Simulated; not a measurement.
## NbTc (Cmmm): the states at the Fermi level

Input

```yaml
crystal:
  lattice:
    - [1.59333254, -2.29839108, 0.0]
    - [1.59333254, 2.29839108, 0.0]
    - [0.0, 0.0, 4.41447263]
  atoms:
    - { symbol: Nb, position: [0.0, 0.0, 0.0] }
    - { symbol: Tc, position: [0.5, 0.5, 0.5] }
basis:
  ecutwfc: 420
kpoints:
  mp_grid: { grid: [16, 16, 10] }
hamiltonian:
  xc: pbesol
scf:
  occupations: { method: gaussian, width: 0.05 }
output:
  forces: true
  eigenvalues: true
  eigenstates:
    nscf_kmesh: { grid: [22, 22, 14] }
    top_band: c6
    de_dk: true
    localisation: true
  stress: true
checkpoint:
  write: ck
  compress: false
  write_wavefunctions: false
  write_every: 100000
```

Launched as:

```sh
dft run input.yaml --threads 1 --pin off --max-ram 3072MiB --backend cpu --events-out ev --progress --plain --runs-dir out
```

Computed with DFT PBEsol, scalar-relativistic, plane waves, PAW; levels and slopes on a dense k mesh at the converged density. No spin polarisation. k mesh for the levels: 22×22×14. The geometry was not relaxed (residual pressure −8 GPa). The cell comes from a database of computed structures, not from a measurement.

## 1. The sheets

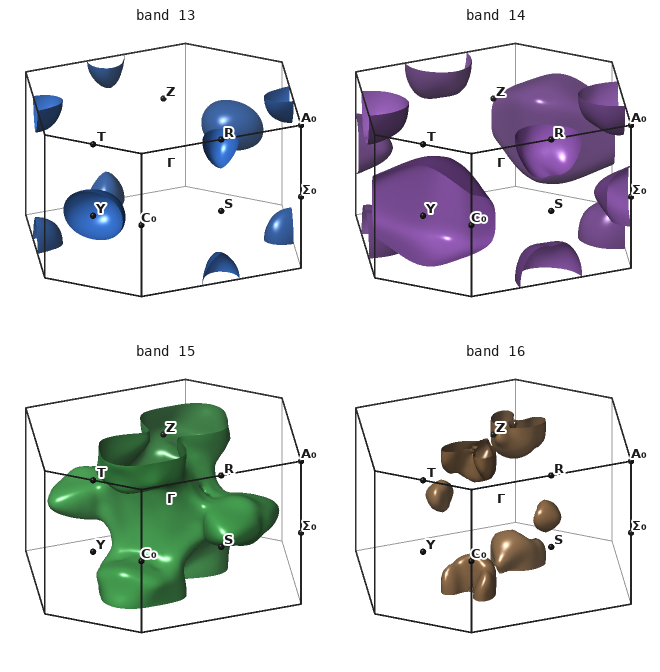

Computed Fermi surface of this crystal. Each panel holds one band. The brighter face of a sheet looks towards empty states.

**What does each sheet look like, and where are the electron and hole pockets?**

Four bands cross the Fermi level; this is a three-dimensional metal.

Band 13: one hole pocket centred at Y (1.2 % of the zone) and two hole pockets centred at R (each 0.76 % of the zone).
Band 14: one hole pocket centred at Y (11 % of the zone) and two hole pockets centred at R (each 2.9 % of the zone).
Band 15: one hole pocket centred at Γ (1.8 % of the zone) and one open electron tube parallel to Γ–Z.
Band 16: two electron pockets in a ring or shell around points on the Z–T line (each 1.0 % of the zone) and two electron pockets on the Σ₀–Γ line, no more than about three mesh steps wide (each 0.14 % of the zone).
A pocket cut by a face of the zone is counted once with the part on the opposite face.
The shape of the surface of band 15 changes its kind within 0.04 eV of this level, so small parts may appear, vanish, join or separate.

## 2. Weight on the atoms

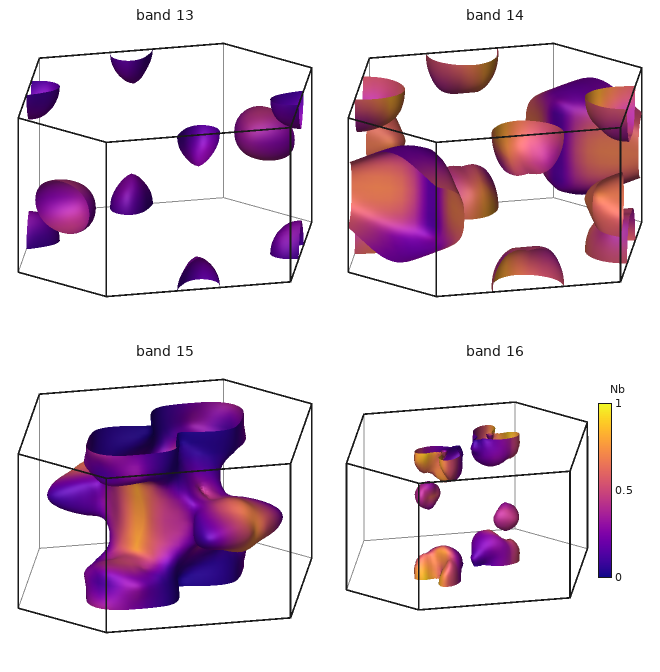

Fermi surface of this crystal, coloured by the weight of the states on Nb (Voronoi cells).

**On which elements do the states at the Fermi level lie?**

Band 13: Tc (73 %) and Nb (27 %). Band 14: Tc (53 %) and Nb (47 %). Band 15: Tc (70 %) and Nb (30 %). Band 16: Tc (56 %) and Nb (44 %).

## 3. Speeds

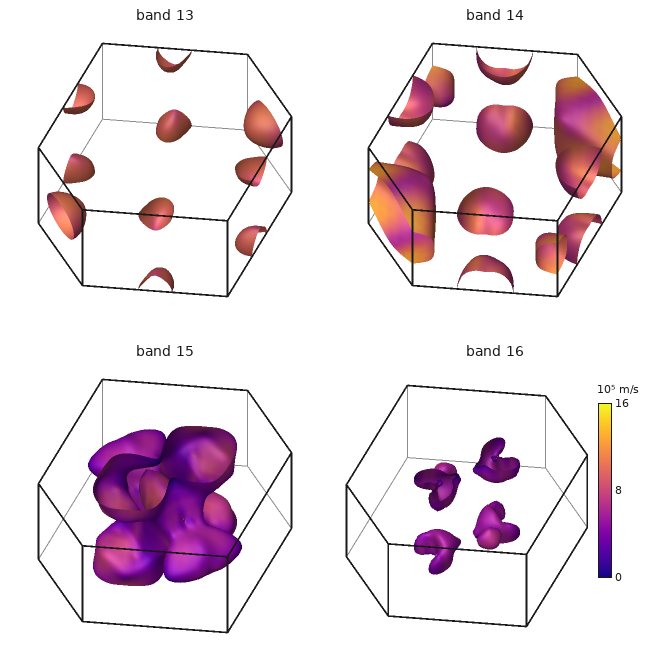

Fermi surface of this crystal, coloured by the Fermi speed.

**How fast are the electrons on each sheet?**

Band 13: 8.5 to 11 × 10⁵ m/s over most of the sheet, 9.9 × 10⁵ m/s on average over states. Band 14: 6.7 to 12 × 10⁵ m/s over most of the sheet, 9.0 × 10⁵ m/s on average over states. Band 15: 3.2 to 7.7 × 10⁵ m/s over most of the sheet, 4.8 × 10⁵ m/s on average over states. Band 16: 3.8 to 6.8 × 10⁵ m/s over most of the sheet, 5.0 × 10⁵ m/s on average over states.

**Which of these bands adds most to the density of states at the Fermi level?**

Band 15, with 0.82 of 1.5 states/eV per cell.

## 4. Quantum oscillations

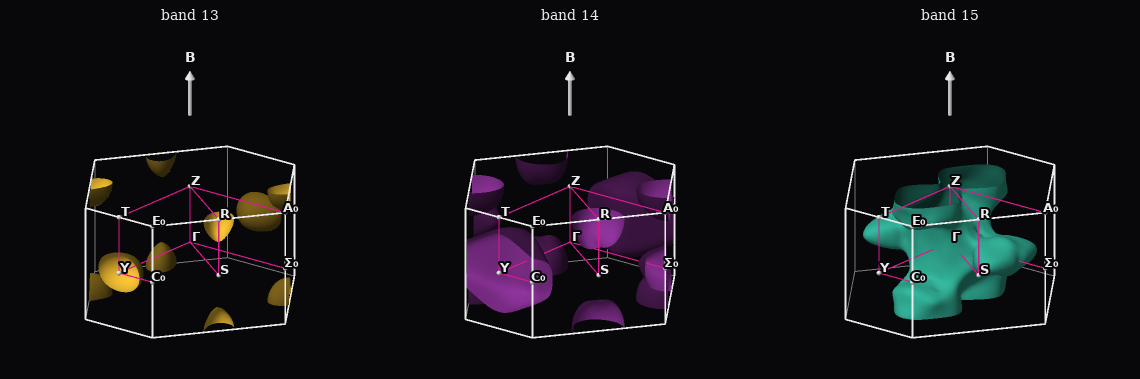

Bands of this crystal with a closed pocket at the Fermi level (other bands may have more); the arrow B points along [001]. Each panel holds one band. The brighter face of a sheet looks towards empty states. Conventional cell: a = 3.19 Å, b = 4.60 Å, c = 4.41 Å, α = 90.00°, β = 90.00°, γ = 90.00°.

**Estimate the largest cross-section normal to [001], and the quantum-oscillation frequency for a field along [001], of the pocket of band 13 at Y, the pocket of band 14 at Y and the pocket of band 15 at Γ.**

The hole pocket of band 13 at Y: about 0.28 Å⁻², so F = ħA/2πe ≈ 3.0 kT; it holds 0.024 holes per cell. The hole pocket of band 14 at Y: about 1.2 Å⁻², so F = ħA/2πe ≈ 12 kT; it holds 0.22 holes per cell. The hole pocket of band 15 at Γ: about 0.28 Å⁻², so F = ħA/2πe ≈ 3.0 kT; it holds 0.036 holes per cell.

Spin-orbit coupling is left out; with Nb and Tc it can split, shift or remove sheets. The mesh is coarse (steps of 0.11 Å⁻¹). Necks and pockets thinner than about two mesh steps aren't resolved, so separate pockets may in truth be joined.

Time for the whole run: 36 s on 1 thread of Arm Neoverse V2, with other jobs on the host, peak memory 0.56 GiB.
